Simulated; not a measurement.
# O vacancy in In₂Si₂O₇: how the atoms around it move

An O vacancy in In₂Si₂O₇, a crystal with space group C2/m: neutral, in a supercell of 43 atoms. The atoms were relaxed with PBEsol.

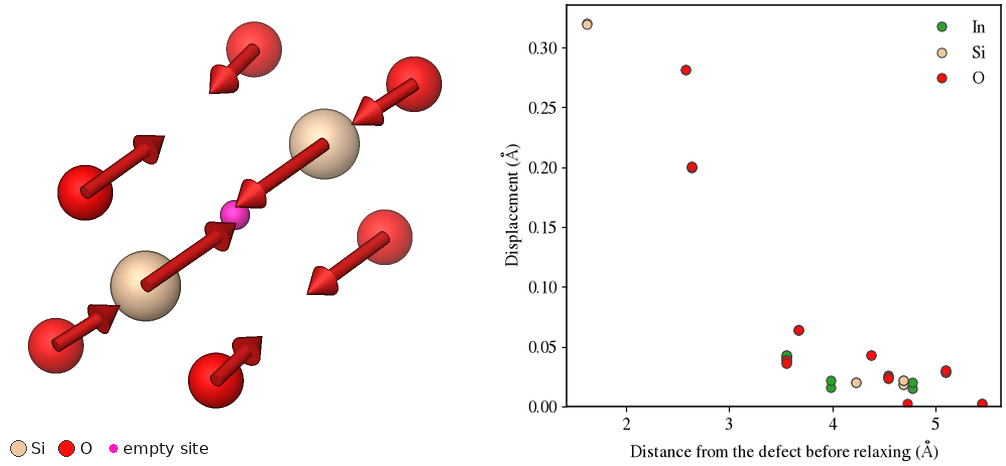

Left: the surroundings of the defect before relaxing, with arrows 5 times as long as the displacements. Right: how far each atom moves.

The nearest neighbours of the empty site are two Si. Their distance from it shrinks from 1.62 to 1.30 Å on average. The largest displacement is 0.32 Å; beyond 3.6 Å, half the shortest distance between a defect and its periodic image, no atom moves by more than 0.07 Å.

The run (relaxation of atoms, PBEsol, In8Si8O27, 43 atoms, k-mesh 1×1×1, cutoff 420 eV) took 26 s on 2 threads of Arm Neoverse V2, shared host.
